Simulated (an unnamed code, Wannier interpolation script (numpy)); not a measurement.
# MnAu: Hall response under strain

Aim: follow the Hall conductivities of MnAu as the cell is strained.

Method: PBE, plane waves, spinors with spin–orbit coupling; Wannier interpolation on the unnamed code's states.

## (1) Set-up

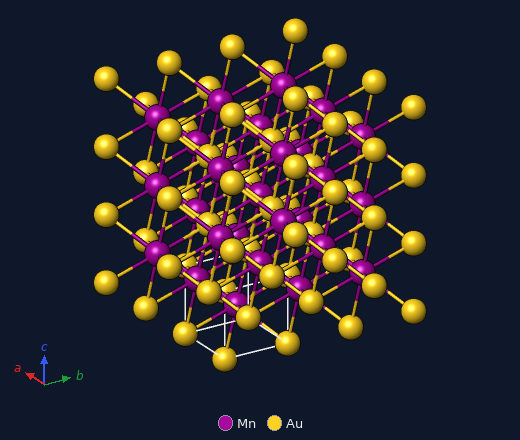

The cell as given, from a free direction (manganese purple, gold yellow). 3×3×3 cells are drawn. Some periodic images of atoms are drawn too.

The cell is taken from the Materials Project. The cell comes from a database of computed structures and need not be a phase that has been made.

## (2) Self-consistent run, the unnamed code

Without spin–orbit coupling the anomalous Hall conductivity of a collinear magnet vanishes, so the run uses two-component states. It also sets the energy scale for the windows of the Wannier step. With the coupling on, the direction of the moments lowers the symmetry and decides which components may be finite. A path through the zone is solved too, as a test for the model.

Starting order: parallel moments, majority spin along (0.00, 0.00, 1.00).

input.yaml reads:

```yaml
crystal:
  lattice:
    - [3.20775807, 0.0, 0.0]
    - [0.0, 3.20775807, 0.0]
    - [0.0, 0.0, 3.20775807]
  atoms:
    - { symbol: Mn, position: [0.5, 0.5, 0.5], spin: 3.5, spin_axis: [0.0, 0.0, 1.0] }
    - { symbol: Au, position: [0.0, 0.0, 0.0] }
kpoints:
  mp_grid: { grid: [7, 7, 7] }
  band_path:
    path:
      - [0.0, 0.0, 0.0]
      - [0.0, 0.5, 0.0]
      - [0.5, 0.5, 0.0]
      - [0.0, 0.0, 0.0]
      - [0.5, 0.5, 0.5]
      - [0.0, 0.5, 0.0]
    npoints: 15
scf:
  occupations: { method: fermi_dirac, width: 0.05 }
  n_extra_bands: 20
  max_iter: 120
hamiltonian:
  xc: pbe
  pseudopotentials: { kind: nc_fr }
magnetization:
  noncollinear: true
  spin_orbit: true
basis:
  ecutwfc: 1040.0
output:
  write_bands: true
  eigenvalues: true
checkpoint:
  write: ck
```

The run is started by

```sh
$ dft run input.yaml --threads 2 --pin off --max-ram 5120MiB --backend cpu --events-out ev --progress --plain --runs-dir out
```

Numbers of over 12 decimals in the logs are rounded to 6 here.

What it wrote:

```text
Warning: basis.ecutwfc = 1040 eV is below the records' recommended 1306.14654 eV, and the density's cutoff is lower with it unless basis.ecutrho_ratio is high enough to keep the records' density cutoff: compare with a run at a higher cutoff
scf.n_extra_bands = 20 over 34 filled bands (N_el = 34.0): the run solves 54 bands
Engine: dft, aarch64-unknown-linux-gnu
Pseudopotentials: kind: nc_fr
[...]
k-point 0: bands = [... 30 lower, 15.7248, 15.8658, 15.9656, 18.5048, 18.5066, 19.4390, 19.4930, 19.5423, ... 16 higher]
  k-point 1: bands = [... 30 lower, 15.4505, 15.6790, 15.7527, 18.3539, 18.4912, 19.0623, 19.2094, 19.4166, ... 16 higher]
  k-point 2: bands = [... 30 lower, 15.1144, 15.2066, 15.4600, 17.8443, 17.9954, 18.3759, 18.6549, 18.8286, ... 16 higher]
  k-point 39: bands = [... 30 lower, 15.3461, 15.6700, 16.5600, 16.7628, 19.7559, 19.7567, 19.7978, 21.0631, ... 16 higher]
[key lines of the parts left out:]
SCF converged after 12 iterations
Magnetization: |M| = 4.3100 μB,  M = (-0.0000, -0.0000, +4.3100) μB
Free energy (F): -6982.771656 eV
Fermi energy:    17.538237 eV
```

The job ended after 58 s (2 threads of Arm Neoverse V2, shared host; peak memory 0.7 GiB; 1.9 min of CPU time).

Read from the output:

* Fermi energy: 17.54 eV
* magnetization: 4.310 μB

The run ends ferromagnetic, in the typed pattern.

The cutoff lies under the one recommended for these potentials, to save time; total energies need not be converged at it.

## (3) Overlaps and projections

Hall sums need up to millions of k-points, far too many to solve directly. Wannier functions carry the Hamiltonian from a coarse mesh to any point. States in the frozen window are kept exactly on the mesh, and the wide outer window gives the s and p orbitals states to project on.

Trial orbitals: Mn 4s, Mn 4p, Mn 3d, Au 6s, Au 6p and Au 5d (36 spinor functions). The windows are counted from the Fermi energy of the run before: outer to 38.4 eV above it, frozen to 3.0 eV.

input.yaml, the sections that differ from step 2:

```yaml
kpoints:
  mp_grid: { grid: [7, 7, 7] }
checkpoint:
  read: ck
  post_process_only: true
output:
  wannier:
    kmesh: [4, 4, 4]
    projections:
      - { species: Mn, l: s, shell: 4 }
      - { species: Mn, l: p, shell: 4 }
      - { species: Mn, l: d, shell: 3 }
      - { species: Au, l: s, shell: 6 }
      - { species: Au, l: p, shell: 6 }
      - { species: Au, l: d, shell: 5 }
    seedname: w
    disentanglement: { window: [8.08, 55.92], frozen_window: [8.08, 20.54] }
# crystal, scf, hamiltonian, magnetization, basis: as in step 2
```

What it wrote:

```text
[...]
Mn: the file doesn't list 4p, so it is added from the neutral free atom
Au: the file doesn't list 6p, so it is added from the neutral free atom
[...]
Crystal: 2 atoms, lattice volume = 33.007 Å³
Basis set: ecut = 1040 eV, 2517 PW (Γ)
Bands: 54, of which v1, the nominal top of the filled ones, is band 34 counted from 1 (33 counted from 0)
Symmetry: 8 space group operations + 8 with time reversal
[...]
--- Band table (eV; the first three rows and the last of 40) ---
  k-point 0: bands = [... 30 lower, 15.7248, 15.8658, 15.9656, 18.5048, 18.5066, 19.4390, 19.4930, 19.5423, ... 16 higher]
  k-point 1: bands = [... 30 lower, 15.4505, 15.6790, 15.7527, 18.3539, 18.4912, 19.0623, 19.2094, 19.4166, ... 16 higher]
  k-point 2: bands = [... 30 lower, 15.1144, 15.2066, 15.4600, 17.8443, 17.9954, 18.3759, 18.6549, 18.8286, ... 16 higher]
  k-point 39: bands = [... 30 lower, 15.3461, 15.6700, 16.5600, 16.7628, 19.7559, 19.7567, 19.7978, 21.0631, ... 16 higher]
[key lines of the parts left out:]
Magnetization: |M| = 4.3100 μB,  M = (-0.0000, +0.0000, +4.3100) μB
Free energy (F): -6982.771656 eV
Fermi energy:    17.538237 eV
```

The job ended after 1.9 min (2 threads; peak memory 1 GiB; 3.8 min of CPU time).

The run warns that some states missed the solver's threshold; the test on the path below shows whether that reached the model.

The run wrote the overlaps, projections and energies for the next step.

## (4) Sums over the zone

The Berry curvature peaks sharply where spin–orbit coupling splits states near the Fermi energy, so the sum is repeated on finer meshes, and a temperature smooths the occupation step.

A script picks the subspace from the projections, lowers the spread by a short descent, and takes spin and orbital operators from the orthonormalised projections. Pairs of states closer than 0.02 eV are damped in the spin and orbital sums (the key broadening serves the optics alone). Meshes are rounded to multiples of the Wannier mesh, and the results are averaged over the point group, which imposes its zeros and equalities. The tops of the windows are set anew from the energies on the Wannier mesh. Vectors are given as (σ_yz, σ_zx, σ_xy). The axis is that of the majority spin, which the programs print as a positive magnetization (up less down electrons); the magnetic moment of electrons points against their spin, so papers that count along it give the other sign.

berry.in reads:

```
seed = w
model = projections
fermi_energy = 17.53824
temperature = 300
threads = 2
electrons = 18
moments = -0.000 0.000 3.770  -0.000 0.000 0.159
meshes = 16 16 16  36 36 36  56 56 56
reduce_mesh = true
outer_window = 8.08 55.73
frozen_window = 8.08 20.54
subspace_iterations = 15
spread_steps = 150
start = atomic
broadening = 0.2
plane = -0.0 -0.5 -0.5  0 1 0  0 0 1
plane_points = 61
node_window = 0.2
node_mesh = 14
tight_binding_limit = true
bands_file = bands.tsv
path = 0 0 0  0 0.5 0  0.5 0.5 0  0 0 0  0.5 0.5 0.5  0 0.5 0
check_window = 1.5
```

The run is started by

```sh
$ python berry.py berry.in
```

What it wrote:

```text
Wannier interpolation of Berry-phase quantities

 bands 89, functions 36, k-points 64 (4 4 4), neighbours 6
 states in the outer window: 64 to 72; frozen: 20 to 25
 subspace: Omega_I = 25.3598 A^2 after 15 iterations; least singular value of the projections 8.34e-02; spread descent 30 steps; share on the trial orbitals 0.9874
 total spread 41.2767 A^2
   n      centre (A)                     spread (A^2)
   1    1.6039    1.6039    1.6039     1.4802
   2    1.6039    1.6039    1.6039     1.4753
   3    1.6039    1.6039    1.6039     1.7284
   4    1.6039    1.6039    1.6039     1.8356
   5    1.6039    1.6039    1.6039     1.7284
   6    1.6039    1.6039    1.6039     1.8358
[...]
sums are averaged over 16 operations of the point group (8 with time reversal)
 Fermi level of the model for 18 electrons at 300 K: 17.5628 eV (+25 meV from the typed one)

 bands on the path within 1.5 eV of the Fermi level: miss against the run's own, r.m.s. 22.5 meV, largest 252 meV (568 levels)
 model ready after 8 s

 anomalous Hall conductivity at the Fermi level (S/cm)
   mesh            T = 0: yz          zx          xy    |  T: yz          zx          xy       seconds   points summed
   16   16   16          0.0         0.0      -185.7  |         0.0         0.0      -187.6       4.8      4096
   36   36   36          0.0         0.0       -51.5  |         0.0         0.0      -185.4       5.6      4800
   56   56   56          0.0         0.0      -215.6  |         0.0         0.0      -215.3      21.1     18432
 mesh 16 16 16: spin Hall z:xy x:yz y:zx      44.0     257.7    -102.4; orbital     837.9     994.0     876.8; Nernst   0.000   0.000   0.340
 mesh 36 36 36: spin Hall z:xy x:yz y:zx      88.1     257.6    -119.0; orbital     869.3     951.7     813.9; Nernst   0.000   0.000  -0.141
 mesh 56 56 56: spin Hall z:xy x:yz y:zx     109.5     185.0    -127.0; orbital     852.9     911.5     803.2; Nernst   0.000   0.000  -0.431
 without the off-diagonal position elements, mesh 36 36 36, at T:         0.0         0.0      -169.6
 largest part removed by the averaging on the shifted mesh 16 16 16 (noise of model and mesh): ahc 55, shc 92, ohc 137

 at the Fermi level, T = 300 K: states below 18.004, density of states 0.996 /eV a cell
 anomalous Nernst conductivity yz zx xy (A/(m K)):     0.000     0.000    -0.431
 plasma energies xx yy zz (eV):    6.564    6.564    6.584
 spin moment of the model (muB):    0.000    0.000    4.182
 orbital moment about the atoms (muB):   0.0000   0.0000   0.0330
 spin Hall conductivity ((hbar/e) S/cm); rows current, columns field
   x         0.0        0.0        0.0
             0.0        0.0      185.0
             0.0      127.0        0.0
   y         0.0        0.0     -185.0
             0.0        0.0        0.0
          -127.0        0.0        0.0
   z         0.0      109.5        0.0
          -109.5        0.0        0.0
             0.0        0.0        0.0
 orbital (atom-centred) Hall conductivity ((hbar/e) S/cm); rows current, columns field
   x         0.0        0.0        0.0
             0.0        0.0      911.5
             0.0     -803.2        0.0
   y         0.0        0.0     -911.5
             0.0        0.0        0.0
           803.2        0.0        0.0
   z         0.0      852.9        0.0
          -852.9        0.0        0.0
             0.0        0.0        0.0
[...]
curvature map on 61 x 61 points: largest |Omega| x y z (A^2)        0.0       23.4       37.0

 touching points of neighbouring bands within 0.2 eV: 18 found (4 s; the search isn't exhaustive)
    k (fractional)              lower band  E-EF (eV)  Chern number
   0.3819   0.3819   0.2555       18      -0.102 line or unresolved
   0.3368   0.3368   0.3556       18      -0.063 line or unresolved
  -0.2685  -0.2757   0.5000       18       0.172 line or unresolved
  -0.4134  -0.3998   0.0000       19      -0.030 line or unresolved
   0.3368   0.3368  -0.3556       18      -0.063 line or unresolved
  -0.3819   0.3819   0.2555       18      -0.102 line or unresolved
   0.3819  -0.3819   0.2555       18      -0.102 line or unresolved
   0.3368  -0.3368   0.3556       18      -0.063 line or unresolved
  -0.3368   0.3368   0.3556       18      -0.063 line or unresolved
  -0.3819  -0.3819  -0.2555       18      -0.102 line or unresolved
   0.3626   0.1650  -0.5000       18       0.005 line or unresolved
   0.1650   0.3626  -0.5000       18       0.005 line or unresolved
  -0.3368  -0.3368  -0.3556       18      -0.063 line or unresolved
   0.3819   0.3819  -0.2555       18      -0.102 line or unresolved
  -0.4128   0.3856   0.0000       19       0.049 line or unresolved
   0.3856  -0.4128   0.0000       19       0.049 line or unresolved
  -0.3487  -0.1835  -0.5000       18       0.060 line or unresolved
  -0.1835  -0.3487  -0.5000       18       0.060 line or unresolved

 done after 51 s
```

It took 51 s on 2 threads; peak memory 0.32 GiB.

Counting electrons on the dense mesh moves the Fermi energy by +25 meV from the typed one; the mesh and smearing of the self-consistent run and the miss of the model all enter. All sums of the script use the moved value.

The model follows the run's bands within 1.5 eV of the Fermi energy to 23 meV r.m.s. and 252 meV at worst, inside the 50 and 400 meV that were set as limits.

On the meshes from coarse to fine the Hall conductivity along the spin axis at 300 K reads -188, -185 and -215 S/cm. The last step changes it by about 14 %, so the sum is not converged.

On the meshes from coarse to fine the spin Hall component z:xy at 300 K reads 44, 88 and 110 (hbar/e) S/cm. The last step changes it by about 20 %, so the sum is not converged.

T = 300 K, mesh [56, 56, 56]. Anomalous Hall conductivity, xy against shift of the Fermi energy, zero at the neutral filling:

| shift of the Fermi energy (eV) | anomalous Hall conductivity, xy (S/cm) |
| --- | --- |
| -1.4 | 395 |
| -1.2 | 335 |
| -1.0 | -6.8 |
| -0.8 | -202 |
| -0.6 | -295 |
| -0.4 | -394 |
| -0.2 | -337 |
| 0.0 | -215 |
| 0.2 | -176 |
| 0.4 | -273 |
| 0.6 | -358 |
| 0.8 | -374 |
| 1.0 | 146 |
| 1.2 | 130 |
| 1.4 | 2052 |

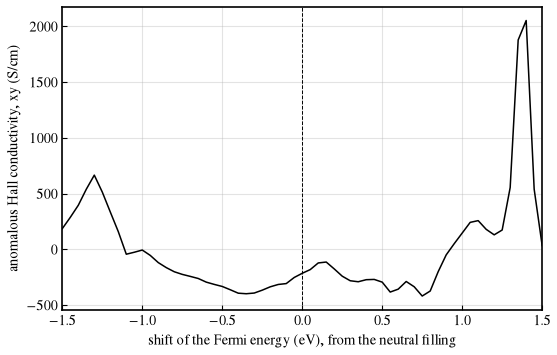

Anomalous Hall conductivity, xy, plotted against shift of the Fermi energy.

T = 300 K, mesh [56, 56, 56]. The spin Hall conductivity, z:xy by shift of the Fermi energy, zero at the neutral filling:

| shift of the Fermi energy (eV) | spin Hall conductivity, z:xy ((hbar/e) S/cm) |
| --- | --- |
| -1.4 | 472 |
| -1.2 | 384 |
| -1.0 | 441 |
| -0.8 | 371 |
| -0.6 | 281 |
| -0.4 | 187 |
| -0.2 | 137 |
| 0.0 | 110 |
| 0.2 | 197 |
| 0.4 | 286 |
| 0.6 | 202 |
| 0.8 | -77.9 |
| 1.0 | 13 |
| 1.2 | 29.7 |
| 1.4 | 5.60 |

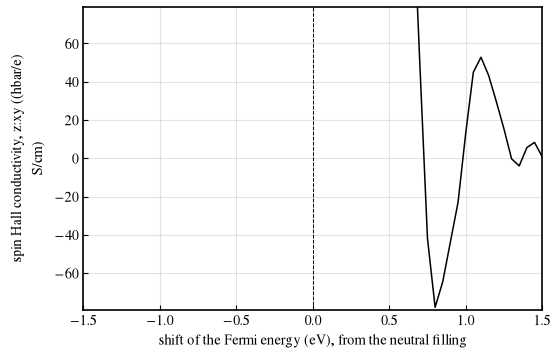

Spin Hall conductivity, z:xy, plotted against shift of the Fermi energy.

## (5) The state with spin–orbit coupling, the unnamed code

The cell is changed (axial strain +0.040, counted from the unstrained cell), and the chain is run anew.

Starting order: parallel moments, majority spin along (0.00, 0.00, 1.00).

The cell differs from the one that the last finished run ended in (a 3.208 → 3.145 Å, b 3.208 → 3.145 Å, c 3.208 → 3.336 Å).

input.yaml, the sections that differ from step 3:

```yaml
crystal:
  lattice:
    - [3.14546558, 0.0, 0.0]
    - [0.0, 3.14546558, 0.0]
    - [0.0, 0.0, 3.33606839]
  atoms:
    - { symbol: Mn, position: [0.5, 0.5, 0.5], spin: 3.5, spin_axis: [0.0, 0.0, 1.0] }
    - { symbol: Au, position: [0.0, 0.0, 0.0] }
kpoints:
  mp_grid: { grid: [7, 7, 6] }
  band_path:
    path:
      - [0.0, 0.0, 0.0]
      - [0.0, 0.5, 0.0]
      - [0.5, 0.5, 0.0]
      - [0.0, 0.0, 0.0]
      - [0.0, 0.0, 0.5]
      - [0.0, 0.5, 0.5]
    npoints: 15
output:
  write_bands: true
  eigenvalues: true
checkpoint:
  write: ck
# scf, hamiltonian, magnetization, basis: as in step 3
```

The run is started by

```sh
$ dft run input.yaml --threads 2 --pin off --max-ram 5120MiB --backend cpu --events-out ev --progress --plain --runs-dir out
```

What it wrote:

```text
[...]
Crystal: 2 atoms, lattice volume = 33.007 Å³
Basis set: ecut = 1040 eV, 2493 PW (Γ)
Bands: 54, of which v1, the nominal top of the filled ones, is band 34 counted from 1 (33 counted from 0)
Symmetry: 8 space group operations + 8 with time reversal
[...]
k-points: 40 of 294 (time reversal used)
[...]
k-point 0: bands = [... 30 lower, 15.8356, 15.8840, 16.0754, 18.3450, 18.5966, 19.3977, 19.4592, 19.5058, ... 16 higher]
  k-point 1: bands = [... 30 lower, 15.5125, 15.7391, 15.7511, 18.1518, 18.4184, 18.9700, 19.1323, 19.3709, ... 16 higher]
  k-point 2: bands = [... 30 lower, 15.1341, 15.2045, 15.4466, 16.7913, 17.1918, 17.7517, 18.4610, 18.5797, ... 16 higher]
  k-point 39: bands = [... 30 lower, 15.4823, 15.8816, 16.2263, 16.7037, 19.7165, 19.8044, 20.1330, 20.9650, ... 16 higher]
[key lines of the parts left out:]
SCF converged after 12 iterations
Magnetization: |M| = 4.0789 μB,  M = (-0.0000, +0.0000, +4.0789) μB
Free energy (F): -6982.754901 eV
Fermi energy:    17.520726 eV
```

The job ended after 58 s (2 threads; peak memory 0.71 GiB).

This step gave:

```yaml
fermi_energy: 17.52 eV
magnetization: 4.079 μB
```

The run ends ferromagnetic, in the typed pattern.

## (6) Wannier functions

The Wannier step is made anew for this run.

Trial orbitals: Mn 4s, Mn 4p, Mn 3d, Au 6s, Au 6p and Au 5d (36 spinor functions). The windows are counted from the Fermi energy of the run before: outer to 38.4 eV above it, frozen to 3.0 eV.

input.yaml, the sections that differ from step 5:

```yaml
kpoints:
  mp_grid: { grid: [7, 7, 6] }
checkpoint:
  read: ck
  post_process_only: true
output:
  wannier:
    kmesh: [4, 4, 4]
    projections:
      - { species: Mn, l: s, shell: 4 }
      - { species: Mn, l: p, shell: 4 }
      - { species: Mn, l: d, shell: 3 }
      - { species: Au, l: s, shell: 6 }
      - { species: Au, l: p, shell: 6 }
      - { species: Au, l: d, shell: 5 }
    seedname: w
    disentanglement: { window: [8.11, 55.9], frozen_window: [8.11, 20.52] }
# crystal, scf, hamiltonian, magnetization, basis: as in step 5
```

What it wrote:

```text
[...]
Mn: the file doesn't list 4p, so it is added from the neutral free atom
Au: the file doesn't list 6p, so it is added from the neutral free atom
[...]
Crystal: 2 atoms, lattice volume = 33.007 Å³
Basis set: ecut = 1040 eV, 2493 PW (Γ)
Bands: 54, of which v1, the nominal top of the filled ones, is band 34 counted from 1 (33 counted from 0)
Symmetry: 8 space group operations + 8 with time reversal
[...]
--- Band table (eV; the first three rows and the last of 40) ---
  k-point 0: bands = [... 30 lower, 15.8356, 15.8840, 16.0754, 18.3450, 18.5966, 19.3977, 19.4592, 19.5058, ... 16 higher]
  k-point 1: bands = [... 30 lower, 15.5125, 15.7391, 15.7511, 18.1518, 18.4184, 18.9700, 19.1323, 19.3709, ... 16 higher]
  k-point 2: bands = [... 30 lower, 15.1341, 15.2045, 15.4466, 16.7913, 17.1918, 17.7517, 18.4610, 18.5797, ... 16 higher]
  k-point 39: bands = [... 30 lower, 15.4823, 15.8816, 16.2263, 16.7037, 19.7165, 19.8044, 20.1330, 20.9650, ... 16 higher]
[key lines of the parts left out:]
Magnetization: |M| = 4.0789 μB,  M = (-0.0000, +0.0000, +4.0789) μB
Free energy (F): -6982.754901 eV
Fermi energy:    17.520726 eV
```

Run time: 1.9 min. Hardware: 2 threads; peak memory 1 GiB.

The run warns that some states missed the solver's threshold; the test on the path below shows whether that reached the model.

The run wrote the overlaps, projections and energies for the next step.

[end of part 1 of 2]

[Logs and program files are shortened in this print: banners, set-up blocks, solver, clock and traceback lines can be left out without a mark of their own.]

[Logs are printed without paths, hosts, clocks, repeated set-up lines and the standing remarks that a program may print on its own settings, such as how far it seeks lower states.]

[Hosts, paths, dates, database ids (printed as entryN), source tags and the programs' standing remarks are cut or masked in the printed files.]

[Where a cell is said to come from a database of computed structures, the database is the Materials Project.]

[Lattice constants of own cells that a recipe calls measured were typed without a cited source.]
